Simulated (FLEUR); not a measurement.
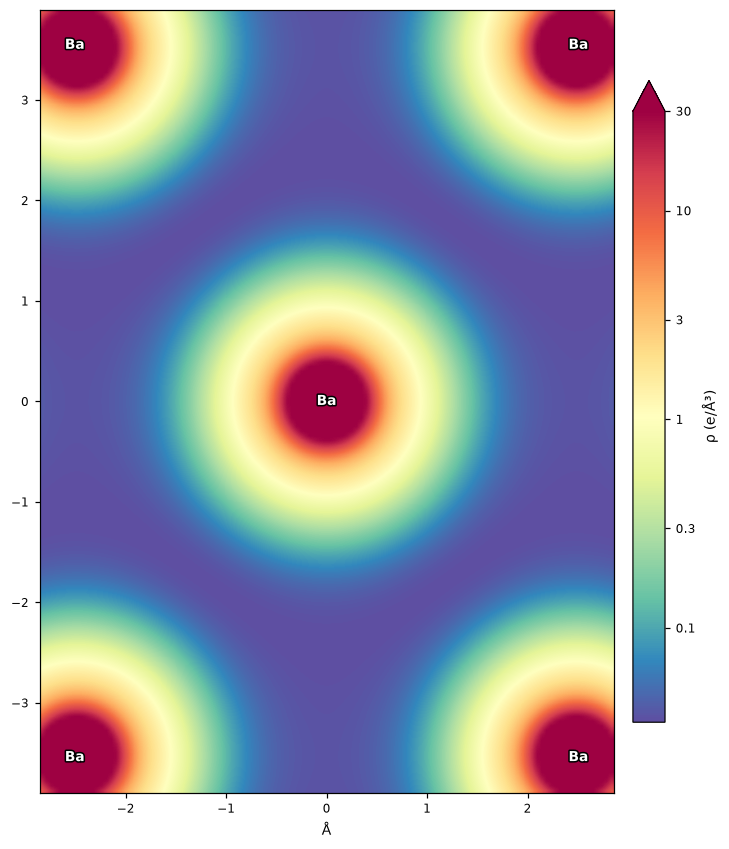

Figure 1: Ba. Electron density on the (011̄) plane of the conventional cell.

Space group Im-3m.

Computed with FLEUR Kohn-Sham DFT of a periodic cell, BLYP, all-electron in FLEUR MaX-R8.1 (later development tree).

The calculation treats all electrons.

Q: Read the bonding off the picture.

A:
- The section cuts through Ba sites.
- Ba–Ba (4.34 Å): ρ at the midpoint is about 0.04 e/Å³.
- Between the atoms the lowest density in this plane is 0.04 e/Å³.

Cost: the BLYP band structure behind this took 47 s of wall time on one thread of Arm Neoverse V1. The host was shared with other jobs, which can slow a run.
